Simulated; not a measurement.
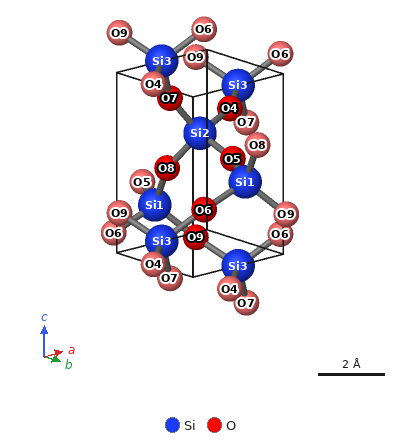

*The structure as given in the input (ball-and-stick view of the cell of the calculation, seen at an oblique angle; neighbours outside the cell are drawn fainter; atoms are numbered from 1 in the order of the input). An atom can appear more than once, as a periodic image.*

Near neighbours in the periodic cell (some may lie outside the picture): Si has 4 O at 1.62 Å; O has 2 Si at 1.62 Å.

## SiO₂: field-gradient calculation

The run: field-gradient calculation of SiO₂ (P6₄22, 9 atoms in the cell). Method and program: DFT PBEsol, scalar-relativistic, plane waves, PAW, no spin polarisation.

The structure derives from a Materials Project entry. It belongs to a series of runs on one base structure; here: field gradients and polarisation. Figures and captions count atoms from 1; the log counts them from 0 in places.

Input file:
```yaml
crystal:
  lattice:
    - [5.0802226892, 0.0, 0.0]
    - [-2.5401113446, 4.3996019058, 0.0]
    - [0.0, 0.0, 5.5583698988]
  atoms:
    - { symbol: Si, position: [0.0, 0.5, 0.3333333333] }
    - { symbol: Si, position: [0.5, 0.5, 0.6666666667] }
    - { symbol: Si, position: [0.5, 0.0, 0.0] }
    - { symbol: O, position: [0.5845091951, 0.7922545976, 0.8333333333] }
    - { symbol: O, position: [0.7922545976, 0.5845091951, 0.5] }
    - { symbol: O, position: [0.7922545976, 0.2077454024, 0.1666666667] }
    - { symbol: O, position: [0.4154908049, 0.2077454024, 0.8333333333] }
    - { symbol: O, position: [0.2077454024, 0.4154908049, 0.5] }
    - { symbol: O, position: [0.2077454024, 0.7922545976, 0.1666666667] }
basis:
  ecutwfc: 420
kpoints:
  mp_grid: { grid: [6, 6, 4] }
hamiltonian:
  xc: pbesol
scf:
  occupations: { method: fixed }
output:
  forces: true
  stress: true
  eigenvalues: true
  efg: {}
  polarization: {}
checkpoint:
  read: start.run
  write: ck
  compress: false
  write_wavefunctions: false
  write_every: 100000
```

Run on 4 threads of Arm Neoverse V2, 24 GiB of memory available, shared host.

Launched with:
```bash
dft run input.yaml --threads 4 --pin off --max-ram 12288MiB --backend cpu --events-out ev --progress --plain --runs-dir out
```

Log:
```
Engine: dft, aarch64-unknown-linux-gnu
Pseudopotentials: kind: paw
Pseudopotential: Si, paw, valence charge 4, recommended cutoff 420 eV (normal), Si.paw
Pseudopotential: O, paw, valence charge 6, recommended cutoff 420 eV (normal), O.paw
Functional definition: PBEsol
  exchange = pbesol_x
  correlation = pbesol_c
Crystal: 9 atoms, lattice volume = 124.235 Å³
Basis set: ecut = 420 eV, 2461 PW (Γ), exchange–correlation on 72×72×80 points (8 copies of the dense FFT grid, shifted against one another)
Bands: 33, of which v1, the nominal top of the filled ones, is band 24 counted from 1 (23 counted from 0)
Symmetry: 12 space group operations
Space group: P6422 (ITA 181), of the structure as read, at distance tolerance 5.0e-5 Å
k-points: 21 of 144 (time reversal used)
Non-local potential: Si, projectors of the file, l = 0: 2, l = 1: 2, l = 2: 2
Non-local potential: O, projectors of the file, l = 0: 2, l = 1: 2, l = 2: 1
PAW form: soft (Blöchl's): semilocal exchange-correlation on the pseudo side does not see the compensation charge
PAW frozen core: Si, regenerated for the run's functional, and the local potential with it (the file was generated under x = pbe(κ = 0.804, μ = 0.2195149727645171), c = pbe(β = 0.06672455060314922))
PAW frozen core: O, regenerated for the run's functional, and the local potential with it (the file was generated under x = pbe(κ = 0.804, μ = 0.2195149727645171), c = pbe(β = 0.06672455060314922))
PAW one-centre angular grid: Si, 110 points (default); XC on 64 Gauss nodes
PAW one-centre angular grid: O, 110 points (default); XC on 64 Gauss nodes
Initial density: read from a saved state, or passed on in memory by an earlier SCF of this step, an earlier step, the calling program or the single point that the run made first
Initial wavefunctions: pseudopotential atomic-orbital guess
Functional: x = pbesol(κ = 0.804, μ = 0.12345679012345678), c = pbesol(β = 0.046)
iter 1 solved again at ethr=4.24e-8 eV; its pass at ethr=3.10e-3 eV (dr2=2.04e-5 eV) is discarded
SCF iter   1: F=—  HF=-5239.775472 eV  |F-HF|=—  |Δ(HF+E_count)|=         —  Δρ=3.00e-7  dr2=3.73e-11  ethr=4.24e-8  ⟨swp⟩=3.5  Hψ=5066  notcnv=0  defer=145
eigensolver tolerance schedule: the retry pair's looser diagonalisation over-reported the residual by 546841.05 of it (diagonalisation noise at an unbounded share of the residual, at the tolerance the schedule requests for it); recorded, not acted on — ethr = c·dr2/N_el stays at c = 1.0e-1
preconditioner: auto → Resta (q_TF=auto, 2.328 Å⁻¹)  ε∞=2.9  [insulator: Δε(μ)=5.553 eV  Ē_g=16.612 eV  n_scr=22 (ndim 8)  ℏωp=23.1 eV  f_vac=0.188  ε∞_Penn≈2.9]
SCF iter   2: F=-5239.775472 eV  HF=-5239.775472 eV  |F-HF|=1.00e-11  |Δ(HF+E_count)|=   3.68e-9  Δρ=1.69e-7  dr2=1.37e-11  ethr=1.00e-12  ⟨swp⟩=14.1  Hψ=4331  notcnv=0
SCF 1 converged in 2 iterations: F = -5239.775472 eV  dr2 = 1.37e-11
  greatest PAW one-centre occupation: 0.860 electrons in one spin orbital (limit 2), on the O atom at site 7 (counted from 0), in its partial waves of l = 0
NSCF: frozen V_eff on 25 k-points
SCF converged after 2 iterations
Free energy (F): -5239.775472 eV
Harris-Foulkes:  -5239.775472 eV  (|F-HF|=1.00e-11)
Internal energy: -5239.775472 eV  (E = F + TS)
E sigma→0 (E₀):  -5239.775472 eV
Fermi energy:    1.677446 eV
--- Per-component energies (eV) ---
  E_band       = -249.687973
  E_kinetic    = 1202.980991
  E_local      = -3175.038681  (includes V_loc(G=0)·N_el)
  E_nonlocal   = 362.911776
  E_hartree    = 1147.348478
  E_xc         = -604.018847
  E_vxc        = -705.168127  (∫ρ·V_xc dr)
  E_paw        = -2418.154750  (= ΣΔE_a)
  E_vpaw       = -230.086588  (= ΣTr[D̂ρ^β])
  E_aug_tail   = 0.015604  (compensation charges beyond the density's cutoff)
  E_ewald      = -1756.126452
  E_core_change = 0.306409  (= ΣΔE_core)
  E_smearing   = -0.000000  (= −TS)
  E_closure    = -0.000000  (closes the sum)
  Σ components = -5239.775472   (vs F -5239.775472, Δ=0.00e0)
--- Forces (eV/Å), atoms counted from 1 ---
  atom   1  Si     0.00000000     0.00000000    -0.00000000
  atom   2  Si     0.00000000     0.00000000     0.00000000
  atom   3  Si     0.00000000     0.00000000     0.00000000
  atom   4  O     -0.00002503    -0.00001445    -0.00000000
  atom   5  O     -0.00000000    -0.00002890    -0.00000000
  atom   6  O     -0.00002503     0.00001445     0.00000000
  atom   7  O      0.00002503     0.00001445    -0.00000000
  atom   8  O      0.00000000     0.00002890    -0.00000000
  atom   9  O      0.00002503    -0.00001445     0.00000000
  max |Σ_I F_I| component: 2.64e-17 eV/Å
--- Stress (GPa, compression-positive) ---
        0.000241      -0.000000      -0.000000
        0.000000       0.000241      -0.000000
       -0.000000       0.000000       0.009894
  P = ⅓ Tr σ = 0.0035 GPa (0.035 kbar)
--- PAW observables at the nuclei: V_zz in 10²¹ V/m², potentials from the cell's mean, atoms counted from 1 ---
  atom   1  Si V_zz =    +0.762003   η = 0.6242   by run symmetry: allowed
            electrostatic potential = -1353.972094 V   contact ρ = none
  atom   2  Si V_zz =    +0.762003   η = 0.6242   by run symmetry: allowed
            electrostatic potential = -1353.972094 V   contact ρ = none
  atom   3  Si V_zz =    +0.762003   η = 0.6242   by run symmetry: allowed
            electrostatic potential = -1353.972094 V   contact ρ = none
  atom   4  O  V_zz =    +9.727214   η = 0.0710   by run symmetry: allowed
            electrostatic potential = -617.930647 V   contact ρ = none
  atom   5  O  V_zz =    +9.727214   η = 0.0710   by run symmetry: allowed
            electrostatic potential = -617.930647 V   contact ρ = none
  atom   6  O  V_zz =    +9.727214   η = 0.0710   by run symmetry: allowed
            electrostatic potential = -617.930647 V   contact ρ = none
  atom   7  O  V_zz =    +9.727214   η = 0.0710   by run symmetry: allowed
            electrostatic potential = -617.930647 V   contact ρ = none
  atom   8  O  V_zz =    +9.727214   η = 0.0710   by run symmetry: allowed
            electrostatic potential = -617.930647 V   contact ρ = none
  atom   9  O  V_zz =    +9.727214   η = 0.0710   by run symmetry: allowed
            electrostatic potential = -617.930647 V   contact ρ = none
--- Band table (eV; the first three rows and the last of 21) ---
  k-point 0: bands = ["-17.6069", "-16.1482", "-16.1482", "-15.5390", "-15.5105", "-15.5105", "-6.8517", "-6.8517", "-4.0557", "-3.7334", "-3.6377", "-3.6377", "-1.2079", "-1.1547", "-1.1547", "-0.8797", "-0.0260", "-0.0186", "-0.0186", "0.6871", "0.6871", "1.2203", "1.2203", "1.4965", "7.2300", "10.4891", "10.4891", "10.7446", "10.7446", "11.5674", "12.5279", "13.7287", "14.5610"]
  k-point 1: bands = ["-17.4948", "-16.6948", "-15.6839", "-15.5333", "-15.5136", "-15.5120", "-7.7089", "-5.7413", "-4.1144", "-4.0126", "-3.9770", "-3.1662", "-1.2220", "-1.0945", "-0.9336", "-0.7140", "-0.2882", "-0.1304", "-0.0506", "0.0535", "0.7285", "1.1935", "1.5616", "1.6108", "7.7835", "10.1941", "10.2215", "10.6716", "11.4096", "11.9545", "12.2425", "13.4962", "13.8913"]
  k-point 2: bands = ["-17.1743", "-17.1743", "-15.5211", "-15.5211", "-15.5155", "-15.4945", "-8.0371", "-4.6895", "-4.6895", "-4.1595", "-4.1595", "-2.9229", "-1.0370", "-1.0370", "-0.8122", "-0.4537", "-0.4537", "-0.3866", "-0.3866", "-0.1317", "0.5285", "1.3865", "1.6765", "1.6765", "9.0593", "9.0593", "10.0062", "11.3228", "11.3228", "12.0767", "12.9039", "12.9039", "13.4954"]
  k-point 20: bands = ["-17.1122", "-16.4570", "-16.4570", "-15.5517", "-15.5368", "-15.5368", "-6.2752", "-6.2752", "-5.1851", "-3.5874", "-3.5874", "-3.3900", "-1.5707", "-1.1994", "-1.1994", "-0.4381", "-0.2962", "-0.2962", "0.6669", "0.6669", "0.7818", "0.8151", "1.0209", "1.0209", "9.9966", "11.0029", "11.0029", "11.2155", "11.5833", "11.5833", "11.9833", "11.9833", "13.0034"]
--- Formal polarisation (Berry phase): one branch of a lattice of values; only differences between neighbouring runs are physical ---
  axis  mesh            electronic          ionic      p = total  spread (rad)  least overlap  resolved gap  δp at fixed H ≤   (phases in cycles; p mod 2; gap in eV; gap and δp judge the states as solved, not the mesh's step, its correction or the SCF's stop)
  b1    6×6×4           0.00000000    22.00000000    22.00000000      0.002173         0.9761        5.7334           1.9e-6
  b2    6×6×4           0.00000000    22.00000000    22.00000000      0.002173         0.9761        5.7334           1.9e-6
  b3    6×6×4          -0.00000000    22.00000000    22.00000000      0.000027         0.9696        5.7334           1.7e-6
  quantum along a1:   0.08178415 e/Å² =   131.032662 µC/cm²
  quantum along a2:   0.08178415 e/Å² =   131.032662 µC/cm²
  quantum along a3:   0.08948163 e/Å² =   143.365369 µC/cm²
  P = (  0.44981285,   0.77909871,   0.98429788) e/Å² = (  720.679639,  1248.253751,  1577.019064) µC/cm²  (mod the quanta)
```

Key numbers:

```tsv
quantity	value
outcome	converged
space group (tolerance 0.01 Å)	P6₄22 (181)
electrons treated	48
free energy	−5239.7755 eV
Fermi energy	1.677 eV
gap on the k-point mesh	5.55 eV
pressure	0.00 GPa
field gradient V_zz (10²¹ V/m²)	Si 0.76, Si 0.76, Si 0.76, O 9.73, O 9.73, O 9.73, O 9.73, O 9.73 (the first 8 of 9 sites)
largest force (length of the vector)	under 0.001 eV/Å
wall time	4.8 s (CPU time 17 s)
peak memory	0.5 GiB
```
